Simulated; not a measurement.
## BN (F-43m): free strain along [001] against strain, fitted and tested on a withheld row

System: BN (F-43m), 1 B and 1 N in the cell. From the study “BN (F-43m) under uniaxial strain along [110]”.

Method: DFT LDA, scalar-relativistic, plane waves, PAW; PAW set soft_1. Settings shared by all rows: cutoff 420 eV. The PAW files were made for PBE; the program adapts parts of them to the functional of the run, but their partial waves stay those of PBE, an approximation that was not tested in this session. Only the zone centre was solved, so an instability at another wavevector cannot show here.

Stress is positive in compression; energies are extrapolated to zero smearing, and E0 is that at rest; the edges not held and the atoms are relaxed in each cell.

Results; the value marked ? is withheld:

```
strain (%)  free strain along [001] (%)
        -4                        0.942
        -3                        0.706
        -2                        0.470
        -1                        0.234
         0                        0.000
         1                       -0.234
         2                       -0.466
         3                            ?
         4                       -0.926
```

**Question.** Choose a law, fit it, and give the withheld free strain along [001] (strain = 3 %).

**Law.** A free edge answers a strain in proportion at first, so a cubic holds the ratio and its change. In symbols, y = c0 + c1 x + c2 x² + c3 x³, both in %, with free strain along [001] in %.

**Fit.** Least squares on 8 rows gives c0 = -2.3058e-4, c1 = -0.23416, c2 = 5.1880e-4 and c3 = 4.0936e-5.

```
strain (%)  computed      fit  computed − fit
        -4     0.942   0.9421         -0.0001
        -3     0.706   0.7058          0.0002
        -2     0.470   0.4698          0.0002
        -1     0.234   0.2344         -0.0004
         0     0.000  -0.0002          0.0002
         1    -0.234  -0.2338         -0.0002
         2    -0.466  -0.4661          0.0001
         4    -0.926  -0.9259         -0.0001
```

At zero strain the ratio is −c1 = 0.234, the Poisson ratio for this pair of directions.

**Prediction.** At strain = 3 % the law predicts -0.6969 %. The computed value is -0.697 %, within one unit of its last digit of the prediction. The row lies between fitted rows, so this is an interpolation. The miss is of the size of the rounding of the printed values.

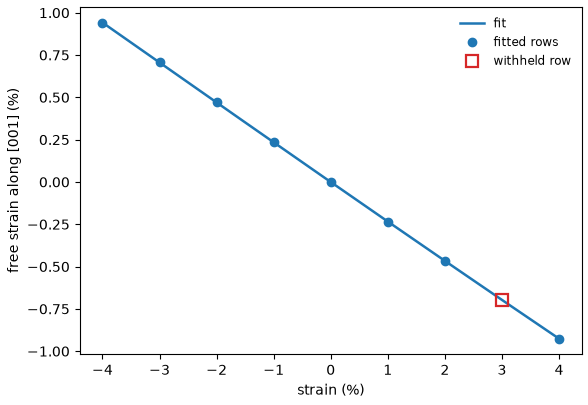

The rows, the fitted law and the withheld row.

Wall times in the study that this comes from, which may hold more runs than are used here (LDA, BN, 2 atoms, cutoff 420 eV), all on 4 threads of Arm Neoverse V1, shared host:

| run | k-mesh | runs | wall time |
| --- | --- | --- | --- |
| cell relaxation | 10×10×10 | 1 | 1.3 s |
| cell relaxation | 12×12×12 | 10 | 0.9 to 9.6 s each |
| DFPT phonons | 12×12×12 | 9 | 4 to 19 s each |

[Logs are printed without paths, hosts, clocks, repeated set-up lines and the standing remarks that a program may print on its own settings, such as how far it seeks lower states.]

[Hosts, paths, dates, database ids (printed as entryN), source tags and the programs' standing remarks are cut or masked in the printed files.]
